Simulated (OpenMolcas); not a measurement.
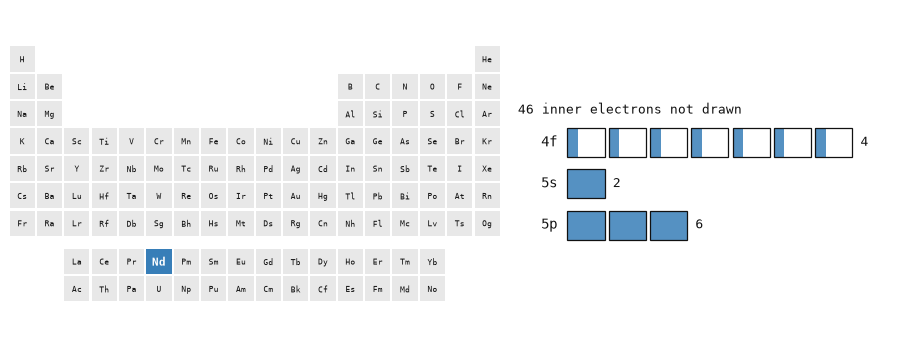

Left, the place of neodymium in the periodic table; right, the outer shells of the leading configuration of the lowest level: a box for each of the 2l + 1 orbitals, shaded by the share of the shell that is filled, with the electron count at the right.

## Nd²⁺: multiconfigurational calculation (part 1 of 2)

- system: Nd²⁺, among 7 point charges of −1 e at 2.24 Å, pentagonal bipyramid (D5h), axial distortion 0.89, whose field is part of the energies.
- method: state-averaged CASSCF, active space 4 electrons in the shell 4f, basis ANO-RCC-VTZP, DKH2 scalar Hamiltonian, spin-orbit coupling by RASSI with atomic mean-field integrals (OpenMolcas)

### Input file
```
&GATEWAY
Coord
1

Nd 0.0 0.0 0.0
Basis=ANO-RCC-VTZP
Group=NoSym
NoMove
AngMom=0.0 0.0 0.0
AMFI
XField
7 Angstrom 0
2.240000 0.000000 0.000000 -1.000000
0.692198 2.130367 0.000000 -1.000000
-1.812198 1.316639 0.000000 -1.000000
-1.812198 -1.316639 0.000000 -1.000000
0.692198 -2.130367 0.000000 -1.000000
0.000000 0.000000 1.993600 -1.000000
0.000000 0.000000 -1.993600 -1.000000
&SEWARD
&RASSCF
FileOrb=start.orb
Symmetry=1
Spin=5
nActEl=4 0 0
Inactive=27
Ras2=7
CIRoot=35 35 1
SDav=35
CIMx=300
Iter=120 100
PrWF=0.3
OrbListing=Nothing
MaxOrb=0
SupSym
1
21 28 29 30 31 32 33 34 62 63 64 65 66 67 68 69 70 71 72 73 74 75
>>> COPY $Project.JobIph JOB001
&RASSCF
FileOrb=start.orb
Symmetry=1
Spin=3
nActEl=4 0 0
Inactive=27
Ras2=7
CIRoot=162 162 1
SDav=210
CIMx=300
Iter=120 100
PrWF=0.3
OrbListing=Nothing
MaxOrb=0
CIOnly
SupSym
1
21 28 29 30 31 32 33 34 62 63 64 65 66 67 68 69 70 71 72 73 74 75
>>> COPY $Project.JobIph JOB002
&RASSCF
FileOrb=start.orb
Symmetry=1
Spin=1
nActEl=4 0 0
Inactive=27
Ras2=7
CIRoot=162 162 1
SDav=196
CIMx=300
Iter=120 100
PrWF=0.3
OrbListing=Nothing
MaxOrb=0
CIOnly
SupSym
1
21 28 29 30 31 32 33 34 62 63 64 65 66 67 68 69 70 71 72 73 74 75
>>> COPY $Project.JobIph JOB003
&RASSI
NrOfJobIphs=3 33 106 31
1 2 3 4 5 6 7 8 9 10 11 12 13 14 15 16 17 18 19 20 21 22 23 24 25 26 27
28 29 30 31 32 33
1 2 3 4 5 6 7 8 9 10 11 12 13 14 15 16 17 18 19 20 21 22 23 24 25 26 27
28 29 30 31 32 33 34 35 36 37 38 39 40 41 42 43 44 45 46 47 48 49 50 51
52 53 54 55 56 57 58 59 60 61 62 63 64 65 66 67 68 69 70 71 72 73 74 75
76 77 78 79 80 81 82 83 84 85 86 87 88 89 90 91 92 93 94 95 96 97 98 99
100 101 102 103 104 105 106
1 2 3 4 5 6 7 8 9 10 11 12 13 14 15 16 17 18 19 20 21 22 23 24 25 26 27
28 29 30 31
IphNames
JOB001
JOB002
JOB003
EJob
SpinOrbit
DIPRint=1.0
SOCoupling=1000.0
Subsets=2
Property=9
'ANGMOM' 1 'ANGMOM' 2 'ANGMOM' 3 'MLTPL  1' 1 'MLTPL  1' 2 'MLTPL  1' 3
'AMFI' 1 'AMFI' 2 'AMFI' 3
SOProperty=3
'ANGMOM' 1 'ANGMOM' 2 'ANGMOM' 3
```

The file start.orb holds starting orbitals from an earlier step. A driver script formed the levels outside the program, from RASSI's spin-orbit matrix and the active-space energies, averaged over the components of each term or state.

### Log (extracts)
```
--- SEWARD ---
Basis set label: ND.ANO-RCC...8S7P5D3F2G1H.

      Electronic valence basis set:
      ------------------
      Associated Effective Charge  60.000000 au
      Associated Actual Charge     60.000000 au
      Nuclear Model: Point charge

      Shell  nPrim  nBasis  Cartesian Spherical Contaminant
         s      25       8        X
         p      22       7        X
         d      15       5                 X
         f      11       3                 X
         g       4       2                 X
         h       2       1                 X
                  Relativistic Douglas-Kroll-Hess integrals:
                    - DKH order of Hamiltonian: 2
                    - DKH order of Properties : 0
                  Atomic mean-field integrals
--- RASSCF ---
Wave function specifications:
      -----------------------------

      Number of closed shell electrons          54
      Number of electrons in active shells       4
      Max number of holes in RAS1 space          0
      Max nr of electrons in RAS3 space          0
      Number of inactive orbitals               27
      Number of active orbitals                  7
      Number of secondary orbitals              70
      Spin quantum number                      2.0
      State symmetry                             1
Orbital specifications:
      -----------------------

      Symmetry species                           1
                                                 a
      Frozen orbitals                            0
      Inactive orbitals                         27
      Active orbitals                            7
      RAS1 orbitals                              0
      RAS2 orbitals                              7
      RAS3 orbitals                              0
      Secondary orbitals                        70
      Deleted orbitals                           0
      Number of basis functions                104
      Number of CSFs                            35
      Number of root(s) required                35
      Iter CI   SX   CI       RASSCF       Energy    max ROT     max BLB   max BLB  Level Ln srch  Step   QN
          iter iter root      energy       change     param      element    value   shift minimum  type update
 Nr of preliminary CI iterations:   1
      Total energies have been shifted. Add                -9000.00 au
        1   1   18    0  -618.82589254    0.00E+00   1.62E-01*  24  37 1 -6.80E-02*  0.00   0.00    SX    NO
        2   1   14    0  -618.79552125    3.04E-02* -1.87E-01*  24  37 1  9.58E-02*  0.00   0.00    SX    NO
        3   1   19    0  -618.79669401   -1.17E-03* -2.69E-01*  24  37 1 -1.22E-01*  0.00   0.00    SX    NO
        4   1   13    0  -618.68822673    1.08E-01* -2.51E-01*  24  37 1  1.85E-01*  0.00   0.00    SX    NO
        5   1   19    0  -618.76172562   -7.35E-02*  1.10E-01*  24  37 1 -1.94E-01*  0.00   0.57    SX   YES
        6   1   15    0  -618.83133830   -6.96E-02*  4.18E-02   24  37 1 -2.47E-02*  0.00   0.92    QN   YES
        7   1   15    0  -618.83761473   -6.28E-03* -1.06E-02   15  37 1 -1.09E-02*  0.00   1.01    QN   YES
        8   1   13    0  -618.83829479   -6.80E-04* -5.29E-03   20  53 1 -2.70E-03*  0.00   1.12    QN   YES
        9   1   12    0  -618.83831544   -2.07E-05*  2.41E-03   29  63 1 -9.58E-04*  0.00   0.66    QN   YES
       10   1   10    0  -618.83832427   -8.83E-06* -2.07E-04   29  70 1  1.15E-04*  0.00   0.97    QN   YES
       11   1    8    0  -618.83832432   -5.49E-08* -8.45E-05   31  72 1 -5.13E-05   0.00   0.73    QN   YES
       12   1    8    0  -618.83832433   -1.20E-08*  1.43E-05   30  71 1 -9.74E-06   0.00   0.88    QN   YES
       13   1    5    0  -618.83832433   -6.24E-10  -3.68E-06   31  72 1  2.14E-06   0.00   0.88    QN   YES
      Convergence after 13 iterations
       14   1    5    0  -618.83832433   -5.28E-11  -3.68E-06   31  72 1 -7.64E-07   0.00   0.88    QN   YES
      Natural orbitals and occupation numbers for root  1
      sym 1:   0.500000   0.751169   0.500000   0.497662   0.500000   0.751169   0.500000
      Natural orbitals and occupation numbers for root  2
      sym 1:   0.500000   0.751169   0.500000   0.497662   0.500000   0.751169   0.500000
      Natural orbitals and occupation numbers for root  3
      sym 1:   1.000000   0.500000   0.500000   0.000000   1.000000   0.500000   0.500000
::    RASSCF root number  1 Total energy:  -9618.90041022
::    RASSCF root number  2 Total energy:  -9618.90041022
::    RASSCF root number  3 Total energy:  -9618.90012808
::    RASSCF root number  4 Total energy:  -9618.90012808
::    RASSCF root number  5 Total energy:  -9618.89945066
::    RASSCF root number  6 Total energy:  -9618.89945066
::    RASSCF root number  7 Total energy:  -9618.89869773
::    RASSCF root number  8 Total energy:  -9618.89869773
::    RASSCF root number  9 Total energy:  -9618.89824718
::    RASSCF root number 10 Total energy:  -9618.89824718
::    RASSCF root number 11 Total energy:  -9618.89809966
::    RASSCF root number 12 Total energy:  -9618.89590906
::    RASSCF root number 13 Total energy:  -9618.89590906
::    RASSCF root number 14 Total energy:  -9618.84013948
::    RASSCF root number 15 Total energy:  -9618.84013948
::    RASSCF root number 16 Total energy:  -9618.83877766
::    RASSCF root number 17 Total energy:  -9618.83861130
::    RASSCF root number 18 Total energy:  -9618.83861130
::    RASSCF root number 19 Total energy:  -9618.83774055
::    RASSCF root number 20 Total energy:  -9618.83774055
::    RASSCF root number 21 Total energy:  -9618.83575805
::    RASSCF root number 22 Total energy:  -9618.80671806
::    RASSCF root number 23 Total energy:  -9618.80593107
::    RASSCF root number 24 Total energy:  -9618.80593107
::    RASSCF root number 25 Total energy:  -9618.80540617
::    RASSCF root number 26 Total energy:  -9618.80540617
::    RASSCF root number 27 Total energy:  -9618.80174119
::    RASSCF root number 28 Total energy:  -9618.80174119
::    RASSCF root number 29 Total energy:  -9618.80008931
::    RASSCF root number 30 Total energy:  -9618.80008931
--- RASSCF ---
Wave function specifications:
      -----------------------------

      Number of closed shell electrons          54
      Number of electrons in active shells       4
      Max number of holes in RAS1 space          0
      Max nr of electrons in RAS3 space          0
      Number of inactive orbitals               27
      Number of active orbitals                  7
      Number of secondary orbitals              70
      Spin quantum number                      1.0
      State symmetry                             1
Orbital specifications:
      -----------------------

      Symmetry species                           1
                                                 a
      Frozen orbitals                            0
      Inactive orbitals                         27
      Active orbitals                            7
      RAS1 orbitals                              0
      RAS2 orbitals                              7
      RAS3 orbitals                              0
      Secondary orbitals                        70
      Deleted orbitals                           0
      Number of basis functions                104
      Number of CSFs                           210
      Number of root(s) required               162
      Iter CI   SX   CI       RASSCF       Energy    max ROT     max BLB   max BLB  Level Ln srch  Step   QN
          iter iter root      energy       change     param      element    value   shift minimum  type update
 Nr of preliminary CI iterations:   1
        1   1    0    0 -9618.75698768    0.00E+00   0.00E+00   29  63 1 -8.04E-03*  0.00   0.00    SX    NO
      Natural orbitals and occupation numbers for root  1
      sym 1:   0.535723   0.613168   0.579380   0.543459   0.535723   0.613168   0.579380
      Natural orbitals and occupation numbers for root  2
      sym 1:   0.535723   0.613168   0.579380   0.543459   0.535723   0.613168   0.579380
      Natural orbitals and occupation numbers for root  3
      sym 1:   0.625438   0.617395   0.524737   0.464860   0.625438   0.617395   0.524737
::    RASSCF root number  1 Total energy:  -9618.82785342
::    RASSCF root number  2 Total energy:  -9618.82785342
::    RASSCF root number  3 Total energy:  -9618.82777249
::    RASSCF root number  4 Total energy:  -9618.82768435
::    RASSCF root number  5 Total energy:  -9618.82768435
::    RASSCF root number  6 Total energy:  -9618.82756778
::    RASSCF root number  7 Total energy:  -9618.82756778
::    RASSCF root number  8 Total energy:  -9618.82755275
::    RASSCF root number  9 Total energy:  -9618.82755275
::    RASSCF root number 10 Total energy:  -9618.82748406
::    RASSCF root number 11 Total energy:  -9618.82748406
::    RASSCF root number 12 Total energy:  -9618.82740638
::    RASSCF root number 13 Total energy:  -9618.82740638
::    RASSCF root number 14 Total energy:  -9618.82733795
::    RASSCF root number 15 Total energy:  -9618.82733795
::    RASSCF root number 16 Total energy:  -9618.81013152
::    RASSCF root number 17 Total energy:  -9618.81013152
::    RASSCF root number 18 Total energy:  -9618.80973495
::    RASSCF root number 19 Total energy:  -9618.80973495
::    RASSCF root number 20 Total energy:  -9618.80877579
::    RASSCF root number 21 Total energy:  -9618.80877579
::    RASSCF root number 22 Total energy:  -9618.80736644
::    RASSCF root number 23 Total energy:  -9618.80736644
::    RASSCF root number 24 Total energy:  -9618.80643014
::    RASSCF root number 25 Total energy:  -9618.80478253
::    RASSCF root number 26 Total energy:  -9618.80478253
::    RASSCF root number 27 Total energy:  -9618.80305979
::    RASSCF root number 28 Total energy:  -9618.80305979
::    RASSCF root number 29 Total energy:  -9618.80282194
::    RASSCF root number 30 Total energy:  -9618.80244648
--- RASSCF ---
Wave function specifications:
      -----------------------------

      Number of closed shell electrons          54
      Number of electrons in active shells       4
      Max number of holes in RAS1 space          0
      Max nr of electrons in RAS3 space          0
      Number of inactive orbitals               27
      Number of active orbitals                  7
      Number of secondary orbitals              70
      Spin quantum number                      0.0
      State symmetry                             1
Orbital specifications:
      -----------------------

      Symmetry species                           1
                                                 a
      Frozen orbitals                            0
      Inactive orbitals                         27
      Active orbitals                            7
      RAS1 orbitals                              0
      RAS2 orbitals                              7
      RAS3 orbitals                              0
      Secondary orbitals                        70
      Deleted orbitals                           0
      Number of basis functions                104
      Number of CSFs                           196
      Number of root(s) required               162
      Iter CI   SX   CI       RASSCF       Energy    max ROT     max BLB   max BLB  Level Ln srch  Step   QN
          iter iter root      energy       change     param      element    value   shift minimum  type update
 Nr of preliminary CI iterations:   1
        1   1    0    0 -9618.69643980    0.00E+00   0.00E+00   29  63 1 -1.36E-02*  0.00   0.00    SX    NO
      Natural orbitals and occupation numbers for root  1
      sym 1:   0.756174   0.553130   0.625219   0.130955   0.625218   0.553130   0.756174
      Natural orbitals and occupation numbers for root  2
      sym 1:   0.756174   0.553130   0.625219   0.130955   0.625218   0.553130   0.756174
      Natural orbitals and occupation numbers for root  3
      sym 1:   0.665440   0.593124   0.571040   0.340792   0.665439   0.593124   0.571040
::    RASSCF root number  1 Total energy:  -9618.78539094
::    RASSCF root number  2 Total energy:  -9618.78539094
::    RASSCF root number  3 Total energy:  -9618.78433306
::    RASSCF root number  4 Total energy:  -9618.78433306
::    RASSCF root number  5 Total energy:  -9618.78425444
::    RASSCF root number  6 Total energy:  -9618.78425444
::    RASSCF root number  7 Total energy:  -9618.78406541
::    RASSCF root number  8 Total energy:  -9618.78406541
::    RASSCF root number  9 Total energy:  -9618.78393600
::    RASSCF root number 10 Total energy:  -9618.78393600
::    RASSCF root number 11 Total energy:  -9618.78371589
::    RASSCF root number 12 Total energy:  -9618.78371589
::    RASSCF root number 13 Total energy:  -9618.78346897
::    RASSCF root number 14 Total energy:  -9618.78346897
::    RASSCF root number 15 Total energy:  -9618.78329729
::    RASSCF root number 16 Total energy:  -9618.78329729
::    RASSCF root number 17 Total energy:  -9618.78323960
::    RASSCF root number 18 Total energy:  -9618.77325276
::    RASSCF root number 19 Total energy:  -9618.77131840
::    RASSCF root number 20 Total energy:  -9618.77131840
::    RASSCF root number 21 Total energy:  -9618.77007652
::    RASSCF root number 22 Total energy:  -9618.77007652
::    RASSCF root number 23 Total energy:  -9618.76477091
::    RASSCF root number 24 Total energy:  -9618.76477091
::    RASSCF root number 25 Total energy:  -9618.76316108
::    RASSCF root number 26 Total energy:  -9618.76316108
::    RASSCF root number 27 Total energy:  -9618.75934369
::    RASSCF root number 28 Total energy:  -9618.75934369
::    RASSCF root number 29 Total energy:  -9618.75720515
::    RASSCF root number 30 Total energy:  -9618.75693215
```

(Continued in part 2.) Outcome of the run: converged.

Run time: the OpenMolcas run behind this took 79 s (wall time) on one thread (processor not recorded).
